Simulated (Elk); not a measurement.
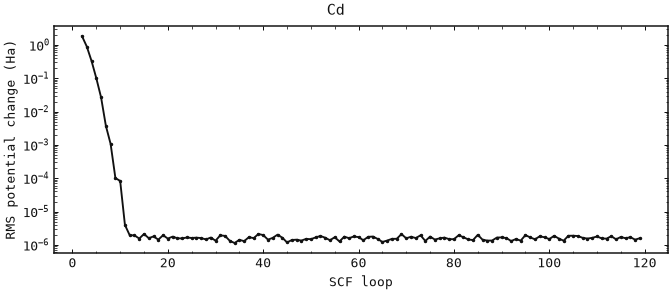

The plot shows the SCF loops of a calculation: RMS potential change. The target for the potential change is 10⁻⁶ Ha, and the program also tests an averaged energy change.

Program: Elk.

```
tasks
  0
  110
  115

xctype
  20

rgkmax
  8.0

gmaxvr
  16.0

lmaxapw
  10

lmaxo
  7

lmaxi
  3

nrmtscf
  2.0

nempty
  8

epspot
  1e-06

epsengy
  1e-05

maxscl
  120

hmaxvr
  6.0

lradstp
  4

swidth
  0.002

solscf
  1000

tforce
  .true.

sppath
  './'

avec
  5.59070715682 0.00000000000 0.00000000000
  -2.79535357841 4.84169442293 0.00000000000
  0.00000000000 0.00000000000 11.12279177699

atoms
  1
  'Cd.in'
  2
  0.333333333333 0.666666666667 0.250000000000   0.000 0.000 0.000
  0.666666666667 0.333333333333 0.750000000000   0.000 0.000 0.000

ngridk
  11 11 5
```

Run as:
```bash
OMP_NUM_THREADS=1 elk
```

> Was self-consistency reached?

Not converged after 120 loops. The potential change stalls around 2 × 10⁻⁶ from about step 12 on.

> Read the potential change at the first and at the last step drawn.

It starts near 2 and ends near 2 × 10⁻⁶ Ha.

Timing: the Elk run behind this (2 atoms in its input) lasted 5.3 min of wall time on one thread (processor not recorded).
